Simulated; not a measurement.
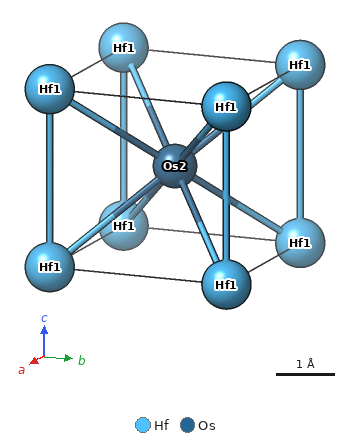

*The structure as given in the input (ball-and-stick view of the cell of the calculation, seen slightly off an axis; atoms are numbered from 1 in the order of the input). An atom can appear more than once, as a periodic image.*

Run report: HfOs, single-point calculation

- system: HfOs (P4/mmm, 2 atoms in the cell)
- method: DFT PBEsol, scalar-relativistic, plane waves, PAW, no spin polarisation

The structure derives from an entry of the Crystallography Open Database. It belongs to a series of runs on one base structure; here: strain +0.030 along x and y, -0.015 along z, atoms carried along. Figures and captions count atoms from 1; the log counts them from 0 in places.

Input:
```yaml
crystal:
  lattice:
    - [3.33617, 0.0, 0.0]
    - [0.0, 3.33617, 0.0]
    - [0.0, 0.0, 3.190415]
  atoms:
    - { symbol: Hf, position: [0.0, 0.0, 0.0] }
    - { symbol: Os, position: [0.5, 0.5, 0.5] }
basis:
  ecutwfc: 420
kpoints:
  mp_grid: { grid: [14, 14, 14] }
hamiltonian:
  xc: pbesol
scf:
  occupations: { method: gaussian, width: 0.15 }
output:
  forces: true
  stress: true
  eigenvalues: true
  write_density: true
  write_potential: true
  elf: true
  volumetric_format: npy
```

Hardware: 1 thread of Arm Neoverse V1, 24 GiB of memory available, shared host.

Launch command:
```bash
dft run input.yaml --threads 1 --pin off --max-ram 2560MiB --backend cpu --events-out ev --progress --plain --runs-dir out
```

Log:
```
Engine: dft, aarch64-unknown-linux-gnu
Pseudopotentials: kind: paw
Pseudopotential: Hf, paw, valence charge 26, recommended cutoff 420 eV (normal), Hf.paw
Pseudopotential: Os, paw, valence charge 16, recommended cutoff 420 eV (normal), Os.paw
Functional definition: PBEsol
  exchange = pbesol_x
  correlation = pbesol_c
Crystal: 2 atoms, lattice volume = 35.509 Å³
Basis set: ecut = 420 eV, 715 PW (Γ), exchange–correlation on 48×48×48 points (8 copies of the dense FFT grid, shifted against one another)
Bands: 26, of which v1, the nominal top of the filled ones, is band 21 counted from 1 (20 counted from 0)
Symmetry: 16 space group operations
Space group: P4/mmm (ITA 123), of the structure as read, at distance tolerance 3.3e-5 Å
k-points: 288 of 2744
Non-local potential: Hf, projectors of the file, l = 0: 3, l = 1: 2, l = 2: 2, l = 3: 3
Non-local potential: Os, projectors of the file, l = 0: 3, l = 1: 2, l = 2: 2, l = 3: 1
PAW form: soft (Blöchl's): semilocal exchange-correlation on the pseudo side does not see the compensation charge
PAW frozen core: Hf, regenerated for the run's functional, and the local potential with it (the file was generated under x = pbe(κ = 0.804, μ = 0.2195149727645171), c = pbe(β = 0.06672455060314922))
PAW frozen core: Os, regenerated for the run's functional, and the local potential with it (the file was generated under x = pbe(κ = 0.804, μ = 0.2195149727645171), c = pbe(β = 0.06672455060314922))
PAW one-centre angular grid: Hf, 590 points (default); XC on 64 Gauss nodes
PAW one-centre angular grid: Os, 590 points (default); XC on 64 Gauss nodes
Initial density: superposition of atomic densities (neutral atoms: chi_scale 0, normalization atom), corrected by the library's trained network
Initial wavefunctions: pseudopotential atomic-orbital guess
Functional: x = pbesol(κ = 0.804, μ = 0.12345679012345678), c = pbesol(β = 0.046)
SCF iter   1: F=—  HF=-26850.266780 eV  |F-HF|=—  |Δ(HF+E_count)|=         —  Δρ=7.20e-3  dr2=3.63e-2  ethr=1.77e-3  ⟨swp⟩=4.4  Hψ=26276  notcnv=0
preconditioner: auto → Kerker (q_TF=auto, 2.806 Å⁻¹)  [metal: Δε(μ)=0.044 eV  Ē_g=14.996 eV  σ=0.150 eV  W_gap=0.16  n_scr=18 (ndim 8)  ℏωp=35.3 eV  f_vac=0.000  D(μ)=0.25/eV (n_scr^D=0)]
SCF iter   2: F=—  HF=-26850.263407 eV  |F-HF|=—  |Δ(HF+E_count)|=   3.37e-3  Δρ=4.09e-3  dr2=1.26e-2  ethr=8.65e-5  ⟨swp⟩=1.0  Hψ=9792  notcnv=0
SCF iter   3: F=—  HF=-26850.261621 eV  |F-HF|=—  |Δ(HF+E_count)|=   1.79e-3  Δρ=7.18e-4  dr2=1.60e-4  ethr=3.00e-5  ⟨swp⟩=2.0  Hψ=8208  notcnv=0  defer=1
SCF iter   4: F=—  HF=-26850.261520 eV  |F-HF|=—  |Δ(HF+E_count)|=   1.01e-4  Δρ=3.62e-4  dr2=7.25e-5  ethr=3.81e-7  ⟨swp⟩=2.0  Hψ=11968  notcnv=0  defer=1
SCF iter   5: F=—  HF=-26850.261484 eV  |F-HF|=—  |Δ(HF+E_count)|=   3.64e-5  Δρ=1.16e-4  dr2=6.71e-6  ethr=1.73e-7  ⟨swp⟩=2.0  Hψ=12984  notcnv=0  defer=1
SCF iter   6: F=—  HF=-26850.261481 eV  |F-HF|=—  |Δ(HF+E_count)|=   2.83e-6  Δρ=1.94e-5  dr2=1.70e-7  ethr=1.60e-8  ⟨swp⟩=2.0  Hψ=12046  notcnv=0  defer=1
SCF iter   7: F=-26850.261481 eV  HF=-26850.261481 eV  |F-HF|=1.06e-8  |Δ(HF+E_count)|=   5.64e-8  Δρ=4.22e-6  dr2=1.06e-8  ethr=2.38e-10  ⟨swp⟩=9.2  Hψ=47543  notcnv=0
SCF 1 converged in 7 iterations: F = -26850.261481 eV  dr2 = 1.06e-8
  greatest PAW one-centre occupation: 1.000 electrons in one spin orbital (limit 2), on the Os atom at site 1 (counted from 0), in its partial waves of l = 0
```

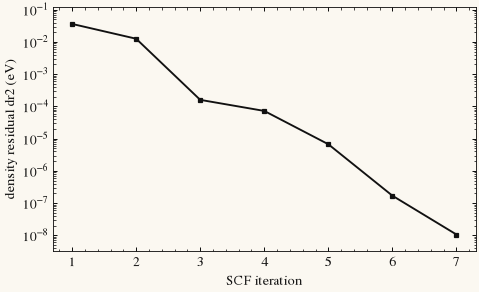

*Convergence of the self-consistent field: density residual dr2 against the SCF iteration.*

The residual falls at every step.

```
SCF converged after 7 iterations
Free energy (F): -26850.261481 eV
Harris-Foulkes:  -26850.261481 eV  (|F-HF|=1.06e-8)
Internal energy: -26850.258757 eV  (E = F + TS)
E sigma→0 (E₀):  -26850.260119 eV
Entropy (-TS):   -0.002724 eV (-1.362 meV/atom)
Fermi energy:    22.437870 eV
--- Per-component energies (eV) ---
  E_band       = -9.375336
  E_kinetic    = 984.931690
  E_local      = -5778.295441  (includes V_loc(G=0)·N_el)
  E_nonlocal   = -1237.015519
  E_hartree    = 2681.852463
  E_xc         = -562.456979
  E_vxc        = -549.016382  (∫ρ·V_xc dr)
  E_paw        = -15687.539282  (= ΣΔE_a)
  E_vpaw       = 1206.318746  (= ΣTr[D̂ρ^β])
  E_aug_tail   = -0.000084  (compensation charges beyond the density's cutoff)
  E_ewald      = -7253.234629
  E_core_change = 1.499025  (= ΣΔE_core)
  E_smearing   = -0.002724  (= −TS)
  E_closure    = 0.000000  (closes the sum)
  Σ components = -26850.261481   (vs F -26850.261481, Δ=0.00e0)
--- Forces (eV/Å), atoms counted from 1 ---
  atom   1  Hf    -0.00000000     0.00000000     0.00000000
  atom   2  Os     0.00000000     0.00000000     0.00000000
  max |Σ_I F_I| component: 1.89e-29 eV/Å
--- Stress (GPa, compression-positive) ---
      -16.275755       0.000000       0.000000
        0.000000     -16.275755       0.000000
        0.000000       0.000000      -3.810633
  P = ⅓ Tr σ = -12.1207 GPa (-121.207 kbar)
--- Band table (eV; the first three rows and the last of 288) ---
  k-point 0: bands = ["-63.4375", "-39.3721", "-22.8511", "-22.8511", "-22.7589", "-7.9369", "-7.9369", "-7.8930", "10.6845", "10.6845", "10.6917", "10.6988", "10.6992", "10.6992", "10.7120", "13.6858", "17.4077", "17.5203", "20.7087", "21.1583", "21.1583", "24.5231", "25.1909", "28.2331", "28.2331", "28.2909"]
  k-point 1: bands = ["-63.4373", "-39.3712", "-22.8506", "-22.8506", "-22.7637", "-7.9359", "-7.9359", "-7.9161", "10.6859", "10.6859", "10.6903", "10.6963", "10.6989", "10.6989", "10.7110", "13.8049", "17.4647", "17.6130", "20.7482", "21.1262", "21.1262", "24.5977", "25.0411", "27.4974", "27.4974", "28.1950"]
  k-point 2: bands = ["-63.4369", "-39.3686", "-22.8489", "-22.8489", "-22.7773", "-7.9804", "-7.9332", "-7.9332", "10.6866", "10.6895", "10.6896", "10.6896", "10.6983", "10.6983", "10.7083", "14.1541", "17.6331", "17.8713", "20.8632", "21.0408", "21.0408", "24.6232", "24.7969", "26.4255", "26.4255", "27.9259"]
  k-point 287: bands = ["-63.4311", "-39.3322", "-22.8956", "-22.8956", "-22.8483", "-8.2763", "-8.1617", "-8.1617", "10.6727", "10.6836", "10.6868", "10.6868", "10.7098", "10.7152", "10.7152", "19.3460", "19.3460", "19.4986", "20.4327", "20.4327", "20.7476", "22.8738", "23.1773", "26.5128", "28.3054", "28.5793"]
```

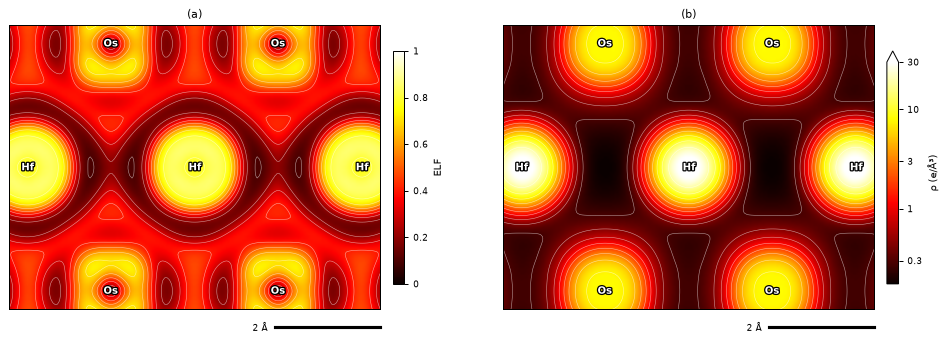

*(a) electron localisation function; (b) valence charge density (pseudo) on the (110) plane of the conventional cell.*

The section cuts through Hf and Os sites. Hf–Os (2.85 Å): ρ at the midpoint is about 0.33 e/Å³; the ELF is about 0.30 at the midpoint; no localised pair between them. Hf–Hf (3.19 Å): ρ at the midpoint is about 0.17 e/Å³; the ELF is about 0.20 at the midpoint (no shared electron pair). Os–Os (3.19 Å): ρ at the midpoint is about 0.27 e/Å³; the ELF is about 0.45 at the midpoint; no shared electron pair. Away from the nuclei the density in this plane falls to 0.17 e/Å³ at its lowest. The strong features right at Hf and Os lie inside the PAW spheres (semicore, d or f shells) and say nothing about bonding. In a PAW calculation such maps are meaningful between the atoms, not at the nuclei.

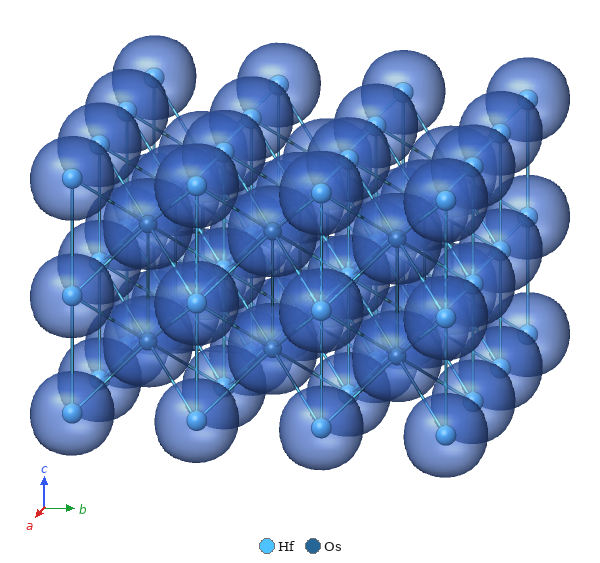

*Isosurface of the valence pseudo-density at 0.4 e/Å³ (blue), seen slightly off an axis. Sticks mark near contacts. The outline is the cell set on symmetry axes.*

At this value the density breaks into separate islands; it holds about 85 % of the electrons treated as valence (semicore included). It is pinched off along the Hf–Os (2.85 Å), Hf–Hf (3.19 Å) and Os–Os (3.19 Å) contacts. On the grid the lowest density along these lines, outside the cores, is 0.32 e/Å³ (Hf–Os, 2.85 Å), 0.17 e/Å³ (Hf–Hf, 3.19 Å) and 0.27 e/Å³ (Os–Os, 3.19 Å).

Results in brief:

| quantity | value |
| --- | --- |
| outcome | converged |
| space group (tolerance 0.01 Å) | P4/mmm (123) |
| electrons treated | 42 |
| free energy | −26850.2615 eV |
| Fermi energy | 22.438 eV |
| gap on the k-point mesh | none (metallic) |
| pressure | −12.12 GPa |
| largest force (length of the vector) | under 0.001 eV/Å |
| wall time | 18 s |
| peak memory | 0.47 GiB |

Spin–orbit coupling is left out, which matters for Hf and Os.
